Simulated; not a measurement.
**BeSiH (quartet): correlated methods under varied settings at angle Be2–Si1–H3 = 180.0°**

What do other methods and options give for BeSiH (quartet) at this geometry, and how long do they take?

Method: the settings change from run to run; program: unnamed code, Gaussian basis.

11 further runs of the same task are left out: 8 that didn't finish, 3 set aside as unsound or not needed. Runs told in other sessions of the task aren't counted.

## 1. What is computed

The geometry derives from a PBE0/def2-TZVP stationary point (not a proven minimum). One angle is set to the value named; bond lengths are kept.

3 atoms, charge 0, spin multiplicity 4.

Atoms are counted from 1 here; the program's logs count them from 0.

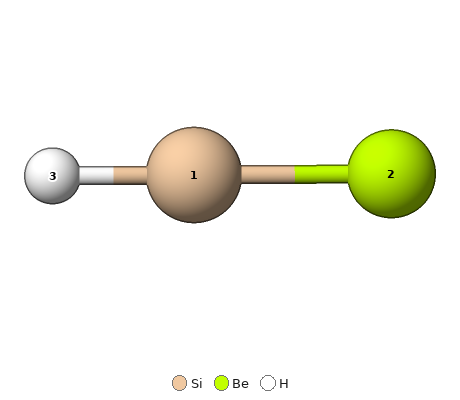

The geometry (silicon light orange, beryllium green, hydrogen white); atoms are numbered from 1 in the order of the file.

Coordinates:

```csv
atom,x (Å),y (Å),z (Å)
Si1,0.0000,0.0000,0.1967
Be2,0.0000,0.0000,-1.8825
H3,0.0000,0.0000,1.6858
```

## 2. BCCD on UHF/6-31G

The input, in.yaml:

```yaml
crystal:
  periodic: [false, false, false]
  atoms:
    - {symbol: Si, position_ang: [0.000000, 0.000000, 0.196700]}
    - {symbol: Be, position_ang: [0.000000, 0.000000, -1.882500]}
    - {symbol: H, position_ang: [0.000000, 0.000000, 1.685800]}
basis:
  gaussian: {orbitals: 6-31G, fitting: {mean_field: def2-universal-jkfit}}
magnetization: {spin_polarized: true, initial_magnetization: 3}
correlation: {method: bccd, electrons: all, diis_vectors: 2}
```

Command:

```bash
$ dft run in.yaml --threads 1 --pin off --events-out ev --progress --plain --max-ram 2393MiB
```

Output:

```text
Functional definition: HF
  name "HF"
  cite "Fock, Z. Phys. 61, 126 (1930) doi:10.1007/BF01340294"
  parent pbe
  exchange = exact_x
  correlation = 0
197 factors; integrals over basis functions are off by at most 7.6e-2 eV
mean field evaluation 1: about -8270.9641 eV, gradient 6.5e0 eV
mean field evaluation 2: about -8271.9102 eV, gradient 3.4e0 eV
mean field evaluation 4: about -8272.3504 eV, gradient 6.6e-1 eV
mean field evaluation 8: about -8272.3695 eV, gradient 1.7e-6 eV
mean field evaluation 16: about -8268.6154 eV, gradient 2.9e0 eV
mean field evaluation 32: about -8268.8454 eV, gradient 9.5e-3 eV
mean field -8272.36952933 eV, -304.0039729895 hartree, gradient 1.7e-6 eV, S^2 3.776272; 0 other end points of the search recorded, 0 dependent functions left out
reference -8272.36952933 eV, -304.0039729895 hartree; 11, 8 occupied and 13, 16 virtual orbitals, 197 factors
second order -1.22830268 eV of doubles, -0.00000000 eV of singles
cycle   1  -1.53099866 eV  change   -3.0e-1 eV  update   6.3e-2
cycle   2  -1.71968914 eV  change   -1.9e-1 eV  update   3.2e-2
cycle   3  -1.73674930 eV  change   -1.7e-2 eV  update   1.2e-2
cycle   4  -1.73625716 eV  change    4.9e-4 eV  update   4.5e-3
cycle   5  -1.73641419 eV  change   -1.6e-4 eV  update   2.1e-3
cycle   6  -1.73658891 eV  change   -1.7e-4 eV  update   9.7e-4
cycle   7  -1.73629436 eV  change    2.9e-4 eV  update   5.0e-4
cycle   8  -1.73612105 eV  change    1.7e-4 eV  update   2.6e-4
cycle   9  -1.73599568 eV  change    1.3e-4 eV  update   1.3e-4
cycle  10  -1.73595581 eV  change    4.0e-5 eV  update   7.2e-5
cycle  11  -1.73593498 eV  change    2.1e-5 eV  update   4.3e-5
cycle  12  -1.73593539 eV  change   -4.1e-7 eV  update   2.6e-5
cycle  13  -1.73593778 eV  change   -2.4e-6 eV  update   1.5e-5
Total energy: -8274.10546711 eV, -304.0677675261 hartree
```

Wall time 0.39 s (1 thread of Arm Neoverse V2, shared host).

From the report: ⟨S²⟩ of the determinant 3.776 (pure quartet: 3.75); correlation -1.7359 eV; largest double amplitude 0.06.

## 3. NEVPT2(3,9)/6-31G

The input, in.yaml:

```yaml
crystal:
  periodic: [false, false, false]
  atoms:
    - {symbol: Si, position_ang: [0.000000, 0.000000, 0.196700]}
    - {symbol: Be, position_ang: [0.000000, 0.000000, -1.882500]}
    - {symbol: H, position_ang: [0.000000, 0.000000, 1.685800]}
basis:
  gaussian: {orbitals: 6-31G}
magnetization: {spin_polarized: false, initial_magnetization: 3}
hamiltonian: {pseudopotentials: {relativity: scalar}}
correlation: {method: sc_nevpt2, electrons: outside_noble_gas, active_space: {window: {electrons: 3, orbitals: 9}, states: [{multiplicity: 4, weights: [0.5, 1]}], root: 1}}
```

The command is unchanged.

Output:

```text
Functional definition: HF
  name "HF"
  cite "Fock, Z. Phys. 61, 126 (1930) doi:10.1007/BF01340294"
  parent pbe
  exchange = exact_x
  correlation = 0
491 factors; integrals over basis functions are off by at most 1.1e-7 eV
mean field evaluation 1: about -8285.9532 eV, gradient 6.8e0 eV
mean field evaluation 2: about -8285.9590 eV, gradient 6.8e0 eV
mean field evaluation 4: about -8287.0850 eV, gradient 1.1e0 eV
mean field evaluation 8: about -8287.1242 eV, gradient 1.1e-4 eV
mean field -8287.12415535 eV, -304.5461954946 hartree, gradient 1.3e-6 eV, S^2 3.750000; 0 other end points of the search recorded, 0 dependent functions left out
reference -8287.12415535 eV, -304.5461954946 hartree; 11, 8 occupied and 13, 16 virtual orbitals, 491 factors
state -8287.24923122 eV, -304.5507919480 hartree
state -8283.59436101 eV, -304.4164779453 hartree
state -8287.24923122 eV, -304.5507919480 hartree; corrected -8288.39888773 eV, -304.5930410457 hartree
state -8283.59436101 eV, -304.4164779453 hartree; corrected -8284.76836261 eV, -304.4596217082 hartree
Total energy: -8284.76836261 eV, -304.4596217082 hartree
Relativity: scalar
```

It took 1.3 s on 1 thread of Arm Neoverse V2, shared host.

From the report: 42 determinants; active occupations (of the averaged states) 1.00, 0.99, 0.67, 0.33, 0.00, 0.00, 0.00, 0.00, 0.00.

## 4. MP2 on UHF/aug-cc-pVDZ

The input, in.yaml:

```yaml
crystal:
  periodic: [false, false, false]
  atoms:
    - {symbol: Si, position_ang: [0.000000, 0.000000, 0.196700]}
    - {symbol: Be, position_ang: [0.000000, 0.000000, -1.882500]}
    - {symbol: H, position_ang: [0.000000, 0.000000, 1.685800]}
basis:
  gaussian: {orbitals: aug-cc-pVDZ}
magnetization: {spin_polarized: true, initial_magnetization: 3}
correlation: {method: mp2, electrons: valence}
scf: {lower_state_search: off}
```

The command is unchanged.

Output (excerpt; [...] marks lines left out):

```text
Functional definition: HF
  name "HF"
  cite "Fock, Z. Phys. 61, 126 (1930) doi:10.1007/BF01340294"
  parent pbe
[...]
573 factors; integrals over basis functions are off by at most 1.1e-3 eV
[...]
mean field -8273.42108935 eV, -304.0426171074 hartree, gradient 2.0e-6 eV, S^2 3.786804; 0 other end points of the search recorded, 0 dependent functions left out
5 core orbitals not correlated, not the lowest: weight in the atoms' cores, before any rotation towards them, 1.000 or more for the frozen orbitals, at most 0.000 for the correlated occupied ones
reference -8273.42108935 eV, -304.0426171074 hartree; 6, 3 occupied and 48, 51 virtual orbitals, 573 factors
second order -2.41368182 eV of doubles, -0.00000000 eV of singles
Total energy: -8275.83477117 eV, -304.1313182781 hartree
Checks for a lower state left out: stability, starts, cluster_reference, orbital_swaps, neighbouring_geometries, increment
```

Run time: 0.33 s. Hardware: 1 thread of Arm Neoverse V2, shared host.

From the report: ⟨S²⟩ of the determinant 3.787 (pure quartet: 3.75).

## 5. CASSCF(7,6)/def2-mTZVP

The input, in.yaml:

```yaml
crystal:
  periodic: [false, false, false]
  atoms:
    - {symbol: Si, position_ang: [0.000000, 0.000000, 0.196700]}
    - {symbol: Be, position_ang: [0.000000, 0.000000, -1.882500]}
    - {symbol: H, position_ang: [0.000000, 0.000000, 1.685800]}
basis:
  gaussian: {orbitals: def2-mTZVP}
magnetization: {spin_polarized: false, initial_magnetization: 3}
correlation: {active_space: {window: {electrons: 7, orbitals: 6}, states: [{multiplicity: 4, weights: [1, 1, 1, 0.5]}, {multiplicity: 6, weights: [1]}]}}
```

Launched as before.

Output:

```text
Functional definition: HF
  name "HF"
  cite "Fock, Z. Phys. 61, 126 (1930) doi:10.1007/BF01340294"
  parent pbe
  exchange = exact_x
  correlation = 0
600 factors; integrals over basis functions are off by at most 1.2e-7 eV
mean field evaluation 1: about -8271.8308 eV, gradient 7.4e0 eV
mean field evaluation 2: about -8271.8349 eV, gradient 7.4e0 eV
mean field evaluation 4: about -8273.0017 eV, gradient 1.3e0 eV
mean field evaluation 8: about -8273.0629 eV, gradient 4.5e-4 eV
mean field -8273.06290035 eV, -304.0294539045 hartree, gradient 2.8e-6 eV, S^2 3.750000; 0 other end points of the search recorded, 0 dependent functions left out
reference -8273.06290035 eV, -304.0294539045 hartree; 11, 8 occupied and 25, 28 virtual orbitals, 600 factors
state -8273.43923728 eV, -304.0432840317 hartree
state -8269.39762059 eV, -303.8947573578 hartree
state -8269.39762059 eV, -303.8947573578 hartree
state -8268.54275718 eV, -303.8633417069 hartree
state -8267.29747807 eV, -303.8175785437 hartree
Total energy: -8269.73407447 eV, -303.9071218099 hartree
```

Wall time 0.57 s (1 thread of Arm Neoverse V2, shared host).

From the report: 90 determinants; active occupations (of the averaged states) 1.99, 1.70, 0.96, 0.80, 0.80, 0.75.

## 6. BCCD on ROHF/def2-SVP

The input, in.yaml:

```yaml
crystal:
  periodic: [false, false, false]
  atoms:
    - {symbol: Si, position_ang: [0.000000, 0.000000, 0.196700]}
    - {symbol: Be, position_ang: [0.000000, 0.000000, -1.882500]}
    - {symbol: H, position_ang: [0.000000, 0.000000, 1.685800]}
basis:
  gaussian: {orbitals: def2-SVP}
magnetization: {spin_polarized: false, initial_magnetization: 3}
correlation: {method: bccd, electrons: outside_noble_gas}
scf: {lower_state_search: off}
```

The command is unchanged.

Output (excerpt; [...] marks lines left out):

```text
Functional definition: HF
  name "HF"
  cite "Fock, Z. Phys. 61, 126 (1930) doi:10.1007/BF01340294"
  parent pbe
[...]
347 factors; integrals over basis functions are off by at most 1.3e-3 eV
[...]
mean field -8270.17436113 eV, -303.9233020460 hartree, gradient 9.2e-6 eV, S^2 3.750000; 0 other end points of the search recorded, 0 dependent functions left out
6 core orbitals not correlated: weight in the atoms' cores, before any rotation towards them, 1.000 or more for the frozen orbitals, at most 0.000 for the correlated occupied ones
reference -8270.17436113 eV, -303.9233020460 hartree; 5, 2 occupied and 21, 24 virtual orbitals, 347 factors
second order -2.23080180 eV of doubles, -0.08209612 eV of singles
cycle   1  -2.77425528 eV  change   -4.6e-1 eV  update   6.0e-2
[...]
cycle  11  -2.94521073 eV  change   -1.8e-6 eV  update   5.0e-6
Total energy: -8273.11957186 eV, -304.0315365441 hartree
Checks for a lower state left out: stability, starts, cluster_reference, orbital_swaps, neighbouring_geometries, increment
```

Wall time 0.33 s (1 thread of Arm Neoverse V2, shared host).

From the report: correlation -2.9452 eV; largest double amplitude 0.06.

## 7. NEVPT4(SD)(3,6)/STO-3G

The input, in.yaml:

```yaml
crystal:
  periodic: [false, false, false]
  atoms:
    - {symbol: Si, position_ang: [0.000000, 0.000000, 0.196700]}
    - {symbol: Be, position_ang: [0.000000, 0.000000, -1.882500]}
    - {symbol: H, position_ang: [0.000000, 0.000000, 1.685800]}
basis:
  gaussian: {orbitals: STO-3G}
magnetization: {spin_polarized: false, initial_magnetization: 3}
correlation: {method: fic_nevpt4_sd, electrons: outside_noble_gas, active_space: {window: {electrons: 3, orbitals: 6}, states: [{multiplicity: 4, weights: [0.5, 1, 1, 0.5]}], root: 3}}
```

The command is unchanged.

Output (excerpt; [...] marks lines left out):

```text
Functional definition: HF
  name "HF"
  cite "Fock, Z. Phys. 61, 126 (1930) doi:10.1007/BF01340294"
  parent pbe
[...]
233 factors; integrals over basis functions are off by at most 1.3e-7 eV
[...]
mean field -8176.09276508 eV, -300.4658671621 hartree, gradient 1.5e-6 eV, S^2 3.750000; 0 other end points of the search recorded, 0 dependent functions left out
reference -8176.09276508 eV, -300.4658671621 hartree; 11, 8 occupied and 4, 7 virtual orbitals, 233 factors
state -8176.32511144 eV, -300.4744057333 hartree
state -8173.15317558 eV, -300.3578392403 hartree
state -8173.15317558 eV, -300.3578392403 hartree
state -8173.05492019 eV, -300.3542284213 hartree
state -8176.32511144 eV, -300.4744057333 hartree; corrected -8177.77776161 eV, -300.5277896425 hartree
state -8173.15317558 eV, -300.3578392403 hartree; corrected -8174.16264061 eV, -300.3949363959 hartree
state -8173.15317558 eV, -300.3578392403 hartree; corrected -8174.16264061 eV, -300.3949363959 hartree
state -8173.05492019 eV, -300.3542284213 hartree; corrected -8174.08596625 eV, -300.3921186653 hartree
Total energy: -8174.08596625 eV, -300.3921186653 hartree
```

It took 0.54 s on 1 thread of Arm Neoverse V2, shared host.

From the report: 8 determinants; active occupations (of the averaged states) 1.00, 0.58, 0.58, 0.42, 0.42, 0.00.

## 8. CCSDT on UHF/STO-3G

The input, in.yaml:

```yaml
crystal:
  periodic: [false, false, false]
  atoms:
    - {symbol: Si, position_ang: [0.000000, 0.000000, 0.196700]}
    - {symbol: Be, position_ang: [0.000000, 0.000000, -1.882500]}
    - {symbol: H, position_ang: [0.000000, 0.000000, 1.685800]}
basis:
  gaussian: {orbitals: STO-3G}
magnetization: {spin_polarized: true, initial_magnetization: 3}
correlation: {method: ccsdt, electrons: outside_noble_gas, diis_vectors: 4}
scf: {lower_state_search: full}
```

Launched as before.

Output (excerpt; [...] marks lines left out):

```text
Functional definition: HF
  name "HF"
  cite "Fock, Z. Phys. 61, 126 (1930) doi:10.1007/BF01340294"
  parent pbe
[...]
233 factors; integrals over basis functions are off by at most 1.3e-7 eV
[...]
mean field -8176.24328422 eV, -300.4713986384 hartree, gradient 1.2e-6 eV, S^2 3.776849; 5 other end points of the search recorded, 0 dependent functions left out
determinant -8176.24328422 eV, -300.4713986384 hartree, with singles and doubles -8177.90137019 eV, -300.5323321739 hartree
determinant -8173.14777062 eV, -300.3576406118 hartree, with singles and doubles -8174.23324788 eV, -300.3975311655 hartree
6 core orbitals not correlated: weight in the atoms' cores, before any rotation towards them, 0.999 or more for the frozen orbitals, at most 0.000 for the correlated occupied ones
reference -8176.24328422 eV, -300.4713986384 hartree; 5, 2 occupied and 4, 7 virtual orbitals, 233 factors
second order -1.05844483 eV of doubles, -0.00000000 eV of singles
cycle   1  -1.36653036 eV  change   -3.1e-1 eV  update   8.2e-2
[...]
cycle  17  -1.74252612 eV  change   -5.6e-8 eV  update   5.9e-7
Total energy: -8177.98581034 eV, -300.5354352920 hartree
```

Run time: 0.54 s. Hardware: 1 thread of Arm Neoverse V2, shared host.

From the report: ⟨S²⟩ of the determinant 3.777 (pure quartet: 3.75); correlation -1.7425 eV; T1 0.033; largest double amplitude 0.11.

## 9. CCSD/6-31G

The input, in.yaml:

```yaml
crystal:
  periodic: [false, false, false]
  atoms:
    - {symbol: Si, position_ang: [0.000000, 0.000000, 0.196700]}
    - {symbol: Be, position_ang: [0.000000, 0.000000, -1.882500]}
    - {symbol: H, position_ang: [0.000000, 0.000000, 1.685800]}
basis:
  gaussian: {orbitals: 6-31G, fitting: {mean_field: def2-universal-jkfit}}
magnetization: {spin_polarized: true, initial_magnetization: 3}
hamiltonian: {xc: {name: PBE0}}
correlation: {method: ccsd, electrons: valence}
scf: {omitted_lower_state_checks: [cluster_reference]}
```

Launched as before.

Output (excerpt; [...] marks lines left out):

```text
Functional definition: PBE0
  name "PBE0"
  cite "Adamo & Barone, J. Chem. Phys. 110, 6158 (1999) doi:10.1063/1.478522"
  cite "Perdew, Burke & Ernzerhof, Phys. Rev. Lett. 77, 3865 (1996) doi:10.1103/PhysRevLett.77.3865"
  parent pbe
[...]
197 factors; integrals over basis functions are off by at most 7.6e-2 eV
[...]
mean field -8286.11648416 eV, -304.5091642613 hartree, gradient 2.6e-6 eV, S^2 3.756522; 0 other end points of the search recorded, 0 dependent functions left out
5 core orbitals not correlated, not the lowest: weight in the atoms' cores, before any rotation towards them, 1.000 or more for the frozen orbitals, at most 0.000 for the correlated occupied ones
reference -8272.16333469 eV, -303.9963954762 hartree; 6, 3 occupied and 13, 16 virtual orbitals, 197 factors
second order -1.26103089 eV of doubles, -0.10479329 eV of singles
cycle   1  -1.64700750 eV  change   -2.8e-1 eV  update   5.6e-2
[...]
cycle  10  -1.81887178 eV  change   -6.6e-7 eV  update   8.9e-6
Total energy: -8273.98220647 eV, -304.0632377811 hartree
Checks for a lower state left out: cluster_reference
```

Run time: 0.57 s. Hardware: 1 thread of Arm Neoverse V2, shared host.

From the report: ⟨S²⟩ of the determinant 3.757 (pure quartet: 3.75); correlation -1.8189 eV; T1 0.017; largest double amplitude 0.06. The orbitals are Kohn-Sham ones, so correlation energy and T1 don't compare with those on Hartree-Fock orbitals.

## 10. NEVPT4(SD)(5,4)/STO-3G

The input, in.yaml:

```yaml
crystal:
  periodic: [false, false, false]
  atoms:
    - {symbol: Si, position_ang: [0.000000, 0.000000, 0.196700]}
    - {symbol: Be, position_ang: [0.000000, 0.000000, -1.882500]}
    - {symbol: H, position_ang: [0.000000, 0.000000, 1.685800]}
basis:
  gaussian: {orbitals: STO-3G, point_charges: [{charge: 1.00, position_ang: [4.589, -0.432, 0.289]}]}
magnetization: {spin_polarized: false, initial_magnetization: 3}
correlation: {method: fic_nevpt4_sd, electrons: outside_noble_gas, active_space: {window: {electrons: 5, orbitals: 4}}}
scf: {lower_state_search: off}
```

Same command.

Output (excerpt; [...] marks lines left out):

```text
Functional definition: HF
  name "HF"
  cite "Fock, Z. Phys. 61, 126 (1930) doi:10.1007/BF01340294"
  parent pbe
[...]
164 factors; integrals over basis functions are off by at most 3.4e-4 eV
[...]
mean field -8176.05393010 eV, -300.4644400027 hartree, gradient 1.4e-6 eV, S^2 3.750000; 0 other end points of the search recorded, 0 dependent functions left out
reference -8176.05393010 eV, -300.4644400027 hartree; 11, 8 occupied and 4, 7 virtual orbitals, 164 factors
state -8176.05393010 eV, -300.4644400027 hartree
state -8176.05393010 eV, -300.4644400027 hartree; corrected -8177.70471239 eV, -300.5251051329 hartree
WARN: 1 active orbitals are nearly empty or full. The corrections depend on them more than the energy does, and are more stable in an active space without them
Total energy: -8177.70471239 eV, -300.5251051329 hartree
Checks for a lower state left out: stability, starts, cluster_reference, orbital_swaps, neighbouring_geometries, increment
```

Wall time 0.15 s (1 thread of Arm Neoverse V2, shared host).

From the report: 4 determinants; active occupations 2.00, 1.00, 1.00, 1.00. The report marks this result as in doubt.

## 11. The runs in one table

 † marks a result that the program doubts.

```csv
level,correlated,functions,energy (eV),time
BCCD on UHF/6-31G,all,24,-8274.1055,0.39 s
"NEVPT2(3,9)/6-31G (excited root 1 of an average, relativity set)",outside noble gas,24,-8284.7684,1.3 s
MP2 on UHF/aug-cc-pVDZ,valence,59,-8275.8348,0.33 s
"CASSCF(7,6)/def2-mTZVP (mean of several states)",,36,-8269.7341,0.57 s
BCCD on ROHF/def2-SVP,outside noble gas,32,-8273.1196,0.33 s
"NEVPT4(SD)(3,6)/STO-3G (excited root 3 of an average)",outside noble gas,15,-8174.0860,0.54 s
CCSDT on UHF/STO-3G,outside noble gas,15,-8177.9858,0.54 s
CCSD/6-31G (on PBE0 orbitals),valence,24,-8273.9822,0.57 s
"NEVPT4(SD)(5,4)/STO-3G (beside a point charge) †",outside noble gas,15,-8177.7047,0.15 s
```

## 12. Summary of results

| quantity | value |
| --- | --- |
| runs | 9 |
| quickest | NEVPT4(SD)(5,4)/STO-3G (beside a point charge) †, 0.15 s |
| slowest | NEVPT2(3,9)/6-31G (excited root 1 of an average, relativity set), 1.3 s |

**Reading.** Total energies in different bases, with other cores or another treatment of relativity can't be set against each other. NEVPT2(3,9)/6-31G (excited root 1 of an average, relativity set) took 9 times as long as NEVPT4(SD)(5,4)/STO-3G (beside a point charge) †; the jobs differ in more than the method.
